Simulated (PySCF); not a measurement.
**C2H2O (ethenone) at PBE0/aug-cc-pVDZ**

Aim: the vertical ionisation energy of C2H2O (ethenone) at PBE0/aug-cc-pVDZ, from 2 runs. 

Program for the calculation: PySCF 2.14.0.

1 further run of the same task is left out (set aside as unsound or not needed).

**Experimental background.**

From NIST CCCBDB, for the gas: dipole moment 1.42 D.

How close the calculation comes is told below.

## Step 1: The system as given

C2H2O has 5 atoms, charge 0, and is taken as a singlet. SMILES: `C=C=O`. The shape is that of a PBE0-D4/def2-TZVP optimisation.

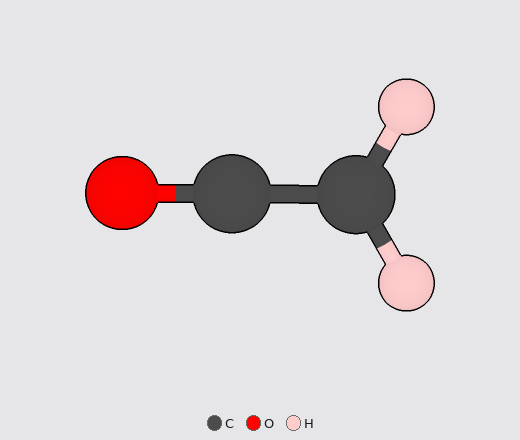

Viewed from a chosen angle; carbon dark grey, oxygen red, hydrogen pink.

## Step 2: A single-point energy at PBE0/aug-cc-pVDZ

run.py reads:

```python
from pyscf import gto, dft

mol = gto.Mole()
mol.atom = '''
C     -0.361800     0.279000    -0.270700
C      0.535300    -0.429800     0.362500
O      1.329000    -1.057000     0.922700
H     -1.204100    -0.217300    -0.729100
H     -0.248500     1.351400    -0.326800
'''
mol.verbose = 3
mol.spin = 0
mol.max_memory = 1860
mol.basis = 'aug-cc-pvdz'
mol.build()

ks = dft.RKS(mol, xc='pbe0')
ks.conv_tol = 1e-10
ks.grids.level = 5
ks.kernel()
if not ks.converged:
    ks = ks.newton().run(ks.mo_coeff, ks.mo_occ)

e_tot = ks.e_tot
print(f'total energy: {e_tot:.8f} hartree')
```

Command:

```
OMP_NUM_THREADS=1 python run.py
```

Output:

```text
converged SCF energy = -152.446532705351
total energy: -152.44653271 hartree
```

It took 9.9 s on 1 thread of Arm Neoverse V2, shared host; peak memory 0.41 GiB.

## Step 3: The doublet cation

run.py reads:

```python
from pyscf import gto, dft

mol = gto.M(
    atom=[
    ('C', (-0.361800, 0.279000, -0.270700)),
    ('C', (0.535300, -0.429800, 0.362500)),
    ('O', (1.329000, -1.057000, 0.922700)),
    ('H', (-1.204100, -0.217300, -0.729100)),
    ('H', (-0.248500, 1.351400, -0.326800)),
],
    basis='aug-cc-pvdz',
    verbose=4,
    spin=1,
    charge=1,
    max_memory=1860,
)

mf = dft.UKS(mol, xc='pbe0')
mf.grids.level = 5
mf.conv_tol = 1e-10
mf.kernel()
if not mf.converged:
    mf = mf.newton().run(mf.mo_coeff, mf.mo_occ)

energy = mf.e_tot
print(f'total energy: {energy:.8f} hartree')
```

Command:

```
OMP_NUM_THREADS=1 python run.py
```

Output:

```text
PySCF version 2.14.0

[INPUT] num. atoms = 5
[INPUT] num. electrons = 21
[INPUT] charge = 1
[INPUT] spin (= nelec alpha-beta = 2S) = 1
[INPUT] symmetry False subgroup None
[INPUT] Mole.unit = angstrom
[INPUT] Symbol           X                Y                Z      unit          X                Y                Z       unit  Magmom
[INPUT]  1 C     -0.361800000000   0.279000000000  -0.270700000000 AA   -0.683702911868   0.527233588754  -0.511548861920 Bohr   0.0
[INPUT]  2 C      0.535300000000  -0.429800000000   0.362500000000 AA    1.011570394480  -0.812204288338   0.685025720155 Bohr   0.0
[INPUT]  3 O      1.329000000000  -1.057000000000   0.922700000000 AA    2.511446019547  -1.997440513665   1.743650295136 Bohr   0.0
[INPUT]  4 H     -1.204100000000  -0.217300000000  -0.729100000000 AA   -2.275419226589  -0.410637486868  -1.377799317420 Bohr   0.0
[INPUT]  5 H     -0.248500000000   1.351400000000  -0.326800000000 AA   -0.469596941954   2.553775884737  -0.617562497508 Bohr   0.0

nuclear repulsion = 58.7894940394175
number of shells = 34
number of NR pGTOs = 127
number of NR cGTOs = 87
basis = aug-cc-pvdz
ecp = {}

[... 86 lines left out ...]
converged SCF energy = -152.089653342064  <S^2> = 0.76109003  2S+1 = 2.0110594
total energy: -152.08965334 hartree
```

Run time: 21 s. Hardware: 1 thread of Arm Neoverse V2, shared host; peak memory 0.44 GiB.

## Step 4: Outcome

Level: PBE0/aug-cc-pVDZ.

| quantity | value |
| --- | --- |
| singlet C2H2O: total energy | -152.44653 Eh |
| singlet C2H2O: dipole moment | 1.49 D |
| singlet C2H2O: HOMO energy | -7.11 eV |
| singlet C2H2O: LUMO energy | -0.96 eV |
| singlet C2H2O: HOMO–LUMO gap | 6.15 eV |
| doublet cation: total energy | -152.08965 Eh |
| doublet cation: HOMO energy (highest over α and β) | -16.73 eV |
| doublet cation: LUMO energy (lowest over α and β) | -12.30 eV |
| doublet cation: ⟨S²⟩ | 0.761 |
| vertical ionisation energy (to the doublet cation) | 9.711 eV |

In words: The vertical ionisation energy comes to 9.71 eV (224 kcal/mol). −ε(HOMO) before ionisation, 7.11 eV, is 2.60 eV below this ionisation energy. Mulliken charges (singlet C2H2O) run from -0.32 on O3 to +0.57 on C1; in a basis this large or diffuse they mean little. At PBE0/aug-cc-pVDZ: Experiment gives 1.42 D for the dipole moment (NIST CCCBDB), so the computed value is 0.07 D (5 %) too high. Mulliken charges (doublet cation) run from -0.09 on O3 to +0.71 on C1; in a basis this large or diffuse they mean little.
